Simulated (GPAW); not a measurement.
Consider Li2O (Fm-3m).

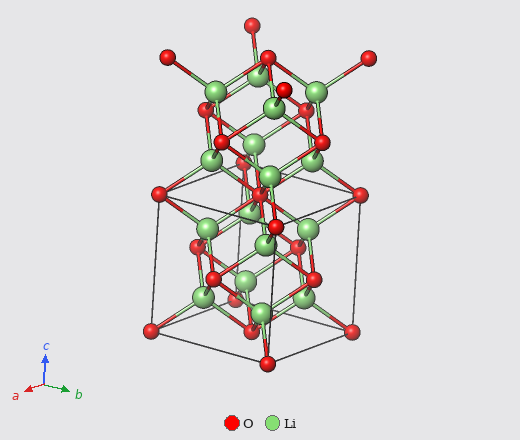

The structure (oxygen red, lithium green). 1×1×2 conventional cells are drawn. Some periodic images of atoms are drawn too.

```
O Li
1.0
     0.00000    2.30500    2.30500
     2.30500    0.00000    2.30500
     2.30500    2.30500    0.00000
O Li
1 2
Direct
  0.00000 0.00000 0.00000
  0.75000 0.75000 0.75000
  0.25000 0.25000 0.25000
```

Absorber: atom 2, with 4 O at 2.00 Å (tetrahedral, site symmetry -43m). Method: GPAW, LDA, full core hole (charged cell), 18-atom cell with 5.6 Å between holes, 5×5×5 k points, dipole transitions, Gaussian full width 0.9 eV up to 4 eV, rising linearly to 3.5 eV at 25 eV.

Predict the near-edge structure at the Li K edge.

Main maxima up to 24 eV above the zero (height): 1.7 eV (2.05), 5.0 eV (3.60), 12.4 eV (0.85) and 17.0 eV (1.05). A K edge sees empty p states on the absorber. The total-energy difference plus the lowest empty eigenvalue puts the zero at 58.54 eV. One term is added: -3.34 eV, since the hole is spin-paired here and a spin-polarised one costs that much less in the free atom (computed apart). The photon energy is then 55.20 eV. The tabulated edge of the element is 54.7 eV. The functional and the charged cell's background leave an error in such absolute values: in the free atom LDA prices this hole 1.0 eV below PBE (computed apart), and PBE is itself good to a few eV.

The Li K spectrum (energy from the lowest empty level; intensity scaled to a mean of 1 over the first 20 eV):

| E (eV) | intensity |
| --- | --- |
| -2.0 | 0.00 |
| -0.5 | 0.04 |
| 1.0 | 1.33 |
| 2.5 | 1.04 |
| 4.0 | 0.90 |
| 5.5 | 2.95 |
| 7.0 | 1.01 |
| 8.5 | 0.42 |
| 10.0 | 0.34 |
| 11.5 | 0.72 |
| 13.0 | 0.81 |
| 14.5 | 0.62 |
| 16.0 | 0.90 |
| 17.5 | 1.01 |
| 19.0 | 0.72 |
| 20.5 | 0.47 |
| 22.0 | 0.31 |
| 23.5 | 0.25 |
| 25.0 | 0.26 |
| 26.5 | 0.23 |
| 28.0 | 0.20 |
| 29.5 | 0.21 |

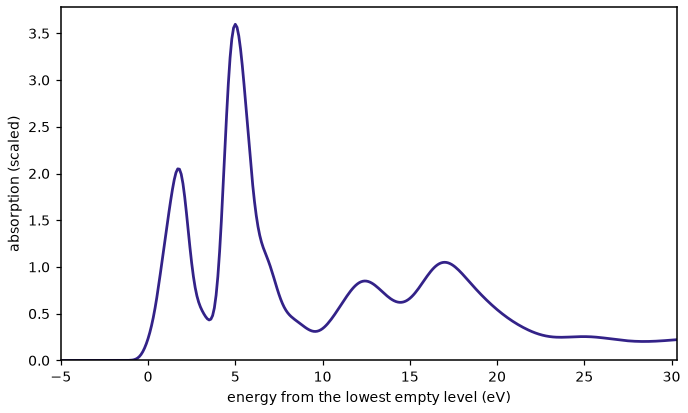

The Li K edge.

The holes are only 5.6 Å apart, so the shape is probably not converged with cell size; no larger cell was run here. The mesh is coarse (0.27 Å⁻¹ between points), so small maxima may be mesh ripples. The structure is a published determination, not relaxed.

Run times and hardware (GPAW, LDA, Li2O, cutoff 500 eV), all on 4 MPI ranks of Arm Neoverse V1, shared host:

| run | atoms | k-mesh | spectrum's k-mesh | empty bands | core hole | wall time |
| --- | --- | --- | --- | --- | --- | --- |
| SCF | 3 | 9×9×9 | – | – | – | 3.8 s |
| core-level spectrum | 18 | 4×3×4 | 5×5×5 | 90 | FCH | 93 s |

[Banner, clock and machine lines of the logs are left out without a mark of their own.]

[Logs are printed without paths, hosts, clocks, repeated set-up lines and the standing remarks that a program may print on its own settings, such as how far it seeks lower states.]

[Hosts, paths, dates, database ids (printed as entryN), source tags and the programs' standing remarks are cut or masked in the printed files.]

[Lists of maxima count a maximum above −3 eV only where it reaches 4 % of the highest in the window and stands out from its surroundings by 2 % of it (1.5 % where it reaches 55 %); shoulders and weaker maxima are passed over, and of the rest the first, up to two pre-edge ones and the few strongest are named.]
